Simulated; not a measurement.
# C₃H₈OS: a spread of methods and bases

How do the results and run time of C₃H₈OS respond when the settings are drawn wide?

Program: an electronic-structure code, Gaussian basis. Level of theory: the settings change from run to run. These are calculated values, not measurements.

### Step 1. The relaxed structure

An earlier PBE0-D4 in a triple-zeta def2 set relaxation fixed the geometry.

SMILES `COCCS`, 13 atoms, charge 0, spin multiplicity 1.

Atoms are counted from 1 here; the program's logs count them from 0.

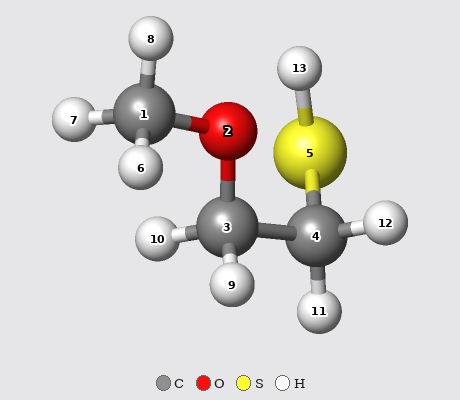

The structure; carbon grey, oxygen red, sulfur yellow, hydrogen white; atoms are numbered from 1 in the order of the file.

### Step 2. B3LYP/def2-TZVPP

Set apart from the defaults: the search for lower states set to full.

The input, in.yaml:

```yaml
crystal:
  periodic: [false, false, false]
  atoms:
    - {symbol: C, position_ang: [-1.080161, 1.377353, 0.896877]}
    - {symbol: O, position_ang: [-0.216873, 0.284442, 0.749355]}
    - {symbol: C, position_ang: [-0.257237, -0.263874, -0.540675]}
    - {symbol: C, position_ang: [0.766899, -1.366693, -0.630599]}
    - {symbol: S, position_ang: [2.472838, -0.781667, -0.480127]}
    - {symbol: H, position_ang: [-2.126248, 1.091717, 0.718443]}
    - {symbol: H, position_ang: [-0.819975, 2.190296, 0.205306]}
    - {symbol: H, position_ang: [-0.982966, 1.738056, 1.920905]}
    - {symbol: H, position_ang: [-1.259714, -0.674892, -0.745268]}
    - {symbol: H, position_ang: [-0.047102, 0.509403, -1.294234]}
    - {symbol: H, position_ang: [0.706043, -1.843583, -1.610894]}
    - {symbol: H, position_ang: [0.567598, -2.128061, 0.125973]}
    - {symbol: H, position_ang: [2.297298, -0.167095, 0.699738]}
basis:
  gaussian: {orbitals: def2-TZVPP}
hamiltonian: {xc: {name: B3LYP}}
scf: {lower_state_search: full}
output: {forces: true}
```

Launch:

```bash
> dft run in.yaml --threads 4 --pin off --events-out ev --progress --plain --max-ram 10444MiB
```

The program printed, shortened:

```text
Functional definition: B3LYP
  name "B3LYP"
  cite "Stephens, Devlin, Chabalowski & Frisch, J. Phys. Chem. 98, 11623 (1994) doi:10.1021/j100096a001"
  cite "Becke, Phys. Rev. A 38, 3098 (1988) doi:10.1103/PhysRevA.38.3098"
  cite "Lee, Yang & Parr, Phys. Rev. B 37, 785 (1988) doi:10.1103/PhysRevB.37.785"
  cite "Vosko, Wilk & Nusair, Can. J. Phys. 58, 1200 (1980) doi:10.1139/p80-159"
[...]
1459 factors; their error is unknown
[...]
mean field -16126.74037895 eV, -592.6467778292 hartree, gradient 1.1e-5 eV, S^2 0.000000; 0 other end points of the search recorded, 0 dependent functions left out
[...]
reference -16126.74067124 eV, -592.6467885705 hartree; 25, 25 occupied and 253, 253 virtual orbitals, 1459 factors
Total energy: -16126.74067124 eV, -592.6467885705 hartree
Atom 0 at    -1.080161     1.377353     0.896877 Å, force    -0.220642     0.320456     0.138708 eV/Å
Atom 1 at    -0.216873     0.284442     0.749355 Å, force     0.101610    -0.056690     0.196497 eV/Å
Atom 2 at    -0.257237    -0.263874    -0.540675 Å, force    -0.130729    -0.070387    -0.333140 eV/Å
Atom 3 at     0.766899    -1.366693    -0.630599 Å, force    -0.145184    -0.304571    -0.087774 eV/Å
Atom 4 at     2.472838    -0.781667    -0.480127 Å, force     0.337398     0.081079     0.045967 eV/Å
Atom 5 at    -2.126248     1.091717     0.718443 Å, force     0.041536     0.023202     0.012989 eV/Å
Atom 6 at    -0.819975     2.190296     0.205306 Å, force    -0.021404    -0.027466     0.038517 eV/Å
Atom 7 at    -0.982966     1.738056     1.920905 Å, force    -0.015710    -0.005800    -0.051639 eV/Å
Atom 8 at    -1.259714    -0.674892    -0.745268 Å, force     0.040623     0.030713     0.004731 eV/Å
Atom 9 at    -0.047102     0.509403    -1.294234 Å, force    -0.028478    -0.041621     0.037478 eV/Å
Atom 10 at     0.706043    -1.843583    -1.610894 Å, force    -0.003303     0.013123     0.059661 eV/Å
Atom 11 at     0.567598    -2.128061     0.125973 Å, force    -0.000523     0.038548    -0.054234 eV/Å
Atom 12 at     2.297298    -0.167095     0.699738 Å, force     0.044806    -0.000586    -0.007760 eV/Å
Dipole moment:    -0.460200     0.095692    -0.046176 e Å
```

It took 3.5 s on 4 threads of Intel Xeon 6975P-C, shared host; peak memory 0.85 GiB.

Largest force 0.413 eV/Å, dipole 2.27 D.

### Step 3. HSE06/STO-3G

Edit in.yaml of step 2 so:

```diff
@@ -17,5 +17,3 @@
 basis:
-  gaussian: {orbitals: def2-TZVPP}
-hamiltonian: {xc: {name: B3LYP}}
-scf: {lower_state_search: full}
-output: {forces: true}
+  gaussian: {orbitals: STO-3G}
+hamiltonian: {xc: {name: HSE06}}
```

Launched as before.

The program printed, shortened:

```text
Functional definition: HSE06
  name "HSE06"
  cite "Heyd, Scuseria & Ernzerhof, J. Chem. Phys. 118, 8207 (2003) doi:10.1063/1.1564060"
  cite "Krukau, Vydrov, Izmaylov & Scuseria, J. Chem. Phys. 125, 224106 (2006) doi:10.1063/1.2404663"
  cite "Heyd & Scuseria, J. Chem. Phys. 120, 7274 (2004) doi:10.1063/1.1668634"
  cite "Ernzerhof & Perdew, J. Chem. Phys. 109, 3313 (1998) doi:10.1063/1.476928"
  cite "Perdew, Burke & Ernzerhof, Phys. Rev. Lett. 77, 3865 (1996) doi:10.1103/PhysRevLett.77.3865"
  parent pbe
[...]
  # The whole range is PBE's own exchange, as in plane waves. The composition of these papers is wPBEh.
[...]
497 factors; integrals over basis functions are off by at most 4.7e-5 eV
87 factors; integrals over basis functions are off by at most 1.9e-7 eV
[...]
mean field -15927.00626370 eV, -585.3066844783 hartree, gradient 1.9e-5 eV, S^2 0.000000; 0 other end points of the search recorded, 0 dependent functions left out
reference -15927.00628844 eV, -585.3066853876 hartree; 25, 25 occupied and 12, 12 virtual orbitals, 497 factors
Total energy: -15927.00628844 eV, -585.3066853876 hartree
```

Wall time 0.35 s (4 threads of Intel Xeon 6975P-C, shared host).

### Step 4. RPA/STO-3G

Options: multiplicity 3, relativity set to none, the search for lower states set to light.

Edit in.yaml of step 3 so:

```diff
@@ -18,2 +18,5 @@
   gaussian: {orbitals: STO-3G}
-hamiltonian: {xc: {name: HSE06}}
+magnetization: {spin_polarized: true, initial_magnetization: 2}
+hamiltonian: {xc: {name: HF}, pseudopotentials: {relativity: none}}
+correlation: {method: rpa}
+scf: {lower_state_search: light}
```

Launched as before.

The program printed:

```text
Functional definition: HF
  name "HF"
  cite "Fock, Z. Phys. 61, 126 (1930) doi:10.1007/BF01340294"
  parent pbe
  exchange = exact_x
  correlation = 0
497 factors; integrals over basis functions are off by at most 4.7e-5 eV
mean field evaluation 1: about -15877.9550 eV, gradient 1.6e1 eV
mean field evaluation 2: about -15878.3114 eV, gradient 1.6e1 eV
mean field evaluation 4: about -15880.6870 eV, gradient 1.8e0 eV
mean field evaluation 8: about -15880.8694 eV, gradient 2.5e-1 eV
mean field -15880.87039722 eV, -583.6112226574 hartree, gradient 1.2e-6 eV, S^2 2.015151; 0 other end points of the search recorded, 0 dependent functions left out
9 core orbitals not correlated: weight in the atoms' cores, before any rotation towards them, 1.000 or more for the frozen orbitals, at most 0.000 for the correlated occupied ones
reference -15880.87039722 eV, -583.6112226574 hartree; 17, 15 occupied and 11, 13 virtual orbitals, 497 factors
Total energy: -15888.35409765 eV, -583.8862435755 hartree
```

Run time: 0.2 s. Hardware: 4 threads of Intel Xeon 6975P-C, shared host.

⟨S²⟩ 2.015.

### Step 5. wB97/def2-mTZVP

Options: unrestricted orbitals, density fitting with cc-pVTZ-jkfit, relativity set to none.

Edit in.yaml of step 4 so:

```diff
@@ -17,6 +17,5 @@
 basis:
-  gaussian: {orbitals: STO-3G}
-magnetization: {spin_polarized: true, initial_magnetization: 2}
-hamiltonian: {xc: {name: HF}, pseudopotentials: {relativity: none}}
-correlation: {method: rpa}
-scf: {lower_state_search: light}
+  gaussian: {orbitals: def2-mTZVP, fitting: {mean_field: cc-pVTZ-jkfit}}
+magnetization: {spin_polarized: true, initial_magnetization: 0}
+hamiltonian: {xc: {name: wB97}, pseudopotentials: {relativity: none}}
+output: {forces: true}
```

Launched as before.

The program printed, shortened:

```text
Functional definition: wB97
  name "wB97"
  cite "Chai & Head-Gordon, J. Chem. Phys. 128, 084106 (2008) doi:10.1063/1.2834918"
  cite "Becke, J. Chem. Phys. 107, 8554 (1997) doi:10.1063/1.475007"
[...]
  # The coefficients of nought are those of the uniform gas.
[...]
      + integral(e_c_pw_opposite_spin*poly(b97_u_opposite, 1, cos1, cos2, cos3, cos4))
677 factors; integrals over basis functions are off by at most 1.2e-1 eV
677 factors; integrals over basis functions are off by at most 2.3e-5 eV
[...]
mean field -16124.19894474 eV, -592.5533818444 hartree, gradient 7.1e-5 eV, S^2 0.000000; 0 other end points of the search recorded, 0 dependent functions left out
[...]
reference -16124.19893347 eV, -592.5533814304 hartree; 25, 25 occupied and 102, 102 virtual orbitals, 677 factors
Total energy: -16124.19893347 eV, -592.5533814304 hartree
[...]
Atom 3 at     0.766899    -1.366693    -0.630599 Å, force     0.108502    -0.170615    -0.050854 eV/Å
Atom 4 at     2.472838    -0.781667    -0.480127 Å, force     0.073015     0.036621    -0.003650 eV/Å
Atom 5 at    -2.126248     1.091717     0.718443 Å, force    -0.016962    -0.011070    -0.004254 eV/Å
Atom 6 at    -0.819975     2.190296     0.205306 Å, force     0.007007     0.013212    -0.010224 eV/Å
Atom 7 at    -0.982966     1.738056     1.920905 Å, force    -0.011039     0.020426     0.015265 eV/Å
Atom 8 at    -1.259714    -0.674892    -0.745268 Å, force    -0.009737     0.007814    -0.001760 eV/Å
Atom 9 at    -0.047102     0.509403    -1.294234 Å, force     0.005043     0.025846    -0.014884 eV/Å
Atom 10 at     0.706043    -1.843583    -1.610894 Å, force    -0.041255    -0.022732    -0.002294 eV/Å
Atom 11 at     0.567598    -2.128061     0.125973 Å, force    -0.024469     0.007833    -0.000109 eV/Å
Atom 12 at     2.297298    -0.167095     0.699738 Å, force    -0.002175     0.019572     0.037951 eV/Å
Dipole moment:    -0.500211     0.112428    -0.034073 e Å
```

Run time: 3.5 s. Hardware: 4 threads of Intel Xeon 6975P-C, shared host.

Largest force 0.376 eV/Å, dipole 2.47 D, ⟨S²⟩ 0.000.

### Step 6. rPW86-PBE/cc-pVDZ

Options: multiplicity 3, restricted open-shell orbitals, coordinates scaled by 0.92, density fitting with cc-pVTZ-jkfit, rVV10 dispersion.

The input, in.yaml:

```yaml
crystal:
  periodic: [false, false, false]
  atoms:
    - {symbol: C, position_ang: [-0.993748, 1.267165, 0.825127]}
    - {symbol: O, position_ang: [-0.199523, 0.261687, 0.689407]}
    - {symbol: C, position_ang: [-0.236658, -0.242764, -0.497421]}
    - {symbol: C, position_ang: [0.705547, -1.257358, -0.580151]}
    - {symbol: S, position_ang: [2.275011, -0.719134, -0.441717]}
    - {symbol: H, position_ang: [-1.956148, 1.004380, 0.660967]}
    - {symbol: H, position_ang: [-0.754377, 2.015072, 0.188881]}
    - {symbol: H, position_ang: [-0.904329, 1.599011, 1.767232]}
    - {symbol: H, position_ang: [-1.158936, -0.620901, -0.685647]}
    - {symbol: H, position_ang: [-0.043333, 0.468650, -1.190696]}
    - {symbol: H, position_ang: [0.649560, -1.696097, -1.482023]}
    - {symbol: H, position_ang: [0.522190, -1.957816, 0.115895]}
    - {symbol: H, position_ang: [2.113514, -0.153728, 0.643759]}
basis:
  gaussian: {orbitals: cc-pVDZ, fitting: {mean_field: cc-pVTZ-jkfit}}
magnetization: {spin_polarized: false, initial_magnetization: 2}
hamiltonian: {xc: {name: rPW86-PBE}, dispersion: rvv10}
output: {forces: true}
```

Launched as before.

The program printed, shortened:

```text
Functional definition: rPW86-PBE+rVV10
  name "rPW86-PBE+rVV10"
  cite "Murray, Lee & Langreth, J. Chem. Theory Comput. 5, 2754 (2009) doi:10.1021/ct900365q"
  cite "Perdew, Burke & Ernzerhof, Phys. Rev. Lett. 77, 3865 (1996) doi:10.1103/PhysRevLett.77.3865"
  cite "Vydrov & Van Voorhis, J. Chem. Phys. 133, 244103 (2010) doi:10.1063/1.3521275"
  cite "Sabatini, Gorni & de Gironcoli, Phys. Rev. B 87, 041108(R) (2013) doi:10.1103/PhysRevB.87.041108"
  parent "pbe"
[...]
677 factors; integrals over basis functions are off by at most 7.9e-2 eV
[...]
mean field -16129.96670497 eV, -592.7653431235 hartree, gradient 1.4e-5 eV, S^2 2.000000; 8 other end points of the search recorded, 0 dependent functions left out
[...]
reference -16129.96680948 eV, -592.7653469642 hartree; 26, 24 occupied and 88, 90 virtual orbitals, 677 factors
Total energy: -16129.96680948 eV, -592.7653469642 hartree
[...]
Atom 3 at     0.705547    -1.257358    -0.580151 Å, force    -0.461024    -0.667980    -0.169883 eV/Å
Atom 4 at     2.275011    -0.719134    -0.441717 Å, force     8.103116    -1.982482    -7.678387 eV/Å
Atom 5 at    -1.956148     1.004380     0.660967 Å, force    -4.390509    -0.915473    -0.721540 eV/Å
Atom 6 at    -0.754377     2.015072     0.188881 Å, force     0.860745     3.529434    -2.792262 eV/Å
Atom 7 at    -0.904329     1.599011     1.767232 Å, force     0.177798     1.790152     4.258849 eV/Å
Atom 8 at    -1.158936    -0.620901    -0.685647 Å, force    -3.927948    -1.558152    -1.245626 eV/Å
Atom 9 at    -0.043333     0.468650    -1.190696 Å, force     0.752226     3.294346    -3.439639 eV/Å
Atom 10 at     0.649560    -1.696097    -1.482023 Å, force     0.092932    -2.134353    -3.834250 eV/Å
Atom 11 at     0.522190    -1.957816     0.115895 Å, force    -0.797602    -3.351182     3.561252 eV/Å
Atom 12 at     2.113514    -0.153728     0.643759 Å, force    -2.043884     3.124621     7.051938 eV/Å
Dipole moment:    -0.357493     0.064304    -0.056166 e Å
```

Run time: 11 s. Hardware: 4 threads of Intel Xeon 6975P-C, shared host.

Largest force 11.338 eV/Å, dipole 1.77 D.

(Part 1 of 2 ends here.)
